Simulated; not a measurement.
# Geometry relaxation, with input and output: H$_{2}$

System: H$_{2}$.
Method: RKS PBE0-D4/def2-TZVP.

Figures and captions count atoms from 1; the log counts them from 0 in places.

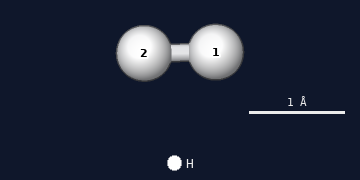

*The input geometry (ball-and-stick view, seen at an oblique angle; atoms are numbered from 1 in the order of the input).*

Bond lengths as drawn: H–H 0.75 Å.

Input
```yaml
crystal:
  periodic: [false, false, false]
  atoms:
    - {symbol: H, position_ang: [0.022460, -1.994470, 0.827316]}
    - {symbol: H, position_ang: [0.730114, -1.869498, 0.605522]}
basis:
  gaussian: {orbitals: def2-TZVP}
hamiltonian: {xc: pbe0, dispersion: d4}
relax: {f_tol: 0.005, max_steps: 200}
```

Run as:
```bash
dft run in.yaml --threads 4 --pin off --events-out ev --progress --plain --max-ram 9574MiB
```

Log
```
Functional definition: PBE0
  name "PBE0"
  cite "Adamo & Barone, J. Chem. Phys. 110, 6158 (1999) doi:10.1063/1.478522"
  cite "Perdew, Burke & Ernzerhof, Phys. Rev. Lett. 77, 3865 (1996) doi:10.1103/PhysRevLett.77.3865"
  parent pbe
  parameter a = 0.25
  parameter kappa = 0.804
  parameter beta = 0.06672455060314922
  exchange = (1 - a)*pbe_x(kappa = kappa, mu = beta*pi^2/3) + a*exact_x
  correlation = pbe_c(beta = beta)
88 factors; their error is unknown
mean field evaluation 1: about -31.7054 eV, gradient 5.0e0 eV
mean field evaluation 2: about -31.7882 eV, gradient 7.2e-1 eV
mean field evaluation 4: about -31.7880 eV, gradient 5.9e-2 eV
mean field evaluation 8: about -31.7880 eV, gradient 1.7e-5 eV
mean field -31.78802201 eV, -1.1681882621 hartree, gradient 1.7e-5 eV, S^2 0.000000; 0 other end points of the search recorded, 0 dependent functions left out
the calculation of the forces begins
reference -31.78803791 eV, -1.1681888465 hartree; 1, 1 occupied and 11, 11 virtual orbitals, 88 factors
relax step   1: F+E_penalty+E_count = -31.78963075 eV  Δ(F+E_penalty+E_count) = +0.000e0 eV  max|allowed force component| = 1.980e-1 eV/Å  Δτ_max = 0.0000 Å  (15 SCF iters, accepted)
these checks for a lower state are left out or cut short: starts, cluster_reference, orbital_swaps, neighbouring_geometries, increment
88 factors; their error is unknown
mean field evaluation 16: about -31.7887 eV, gradient 8.2e-6 eV
mean field -31.78865261 eV, -1.1682114363 hartree, gradient 8.2e-6 eV, S^2 0.000000; 0 other end points of the search recorded, 0 dependent functions left out
the calculation of the forces begins
reference -31.78866847 eV, -1.1682120192 hartree; 1, 1 occupied and 11, 11 virtual orbitals, 88 factors
relax step   2: F+E_penalty+E_count = -31.79025918 eV  Δ(F+E_penalty+E_count) = -6.284e-4 eV  max|allowed force component| = 2.801e-3 eV/Å  Δτ_max = 0.0029 Å  (18 SCF iters, accepted)
88 factors; their error is unknown
mean field -31.78865261 eV, -1.1682114363 hartree, gradient 8.1e-6 eV, S^2 0.000000; 1 other end points of the search recorded, 0 dependent functions left out
the calculation of the forces begins
reference -31.78866847 eV, -1.1682120192 hartree; 1, 1 occupied and 11, 11 virtual orbitals, 88 factors
Total energy: -31.79027504 eV, -1.1682710595 hartree
Atom 0 at     0.025214    -1.993984     0.826453 Å, force     0.002801     0.000495    -0.000878 eV/Å
Atom 1 at     0.727360    -1.869984     0.606385 Å, force    -0.002801    -0.000495     0.000878 eV/Å
Dipole moment:    -0.000000    -0.000000    -0.000000 e Å
```

Trajectory as extended XYZ (Å, eV, eV/Å), 2 frames, from step=1 to step=2
```
2
Properties=species:S:1:pos:R:3:forces:R:3 step=1 energy=-31.78963
H     0.0225   -1.9945    0.8273    0.1980   0.0350  -0.0621
H     0.7301   -1.8695    0.6055   -0.1980  -0.0350   0.0621
2
Properties=species:S:1:pos:R:3:forces:R:3 step=2 energy=-31.79026
H     0.0252   -1.9940    0.8265    0.0028   0.0005  -0.0009
H     0.7274   -1.8700    0.6064   -0.0028  -0.0005   0.0009
```

Summary

| quantity | value |
| --- | --- |
| outcome | converged |
| total energy | −31.7903 eV |
| mean-field energy | −31.7887 eV |
| dispersion energy | −0.0016 eV |
| SCF solution under orbital rotations | stable |
| largest force (length of the vector) at the end | 0.003 eV/Å |
| dipole moment | 0.00 D |
| hardware | 4 threads of Intel Xeon @ 2.50GHz, 180 GiB of memory available, shared host |
| wall time | 0.61 s (CPU time 0.66 s) |
| peak memory | 0.46 GiB |
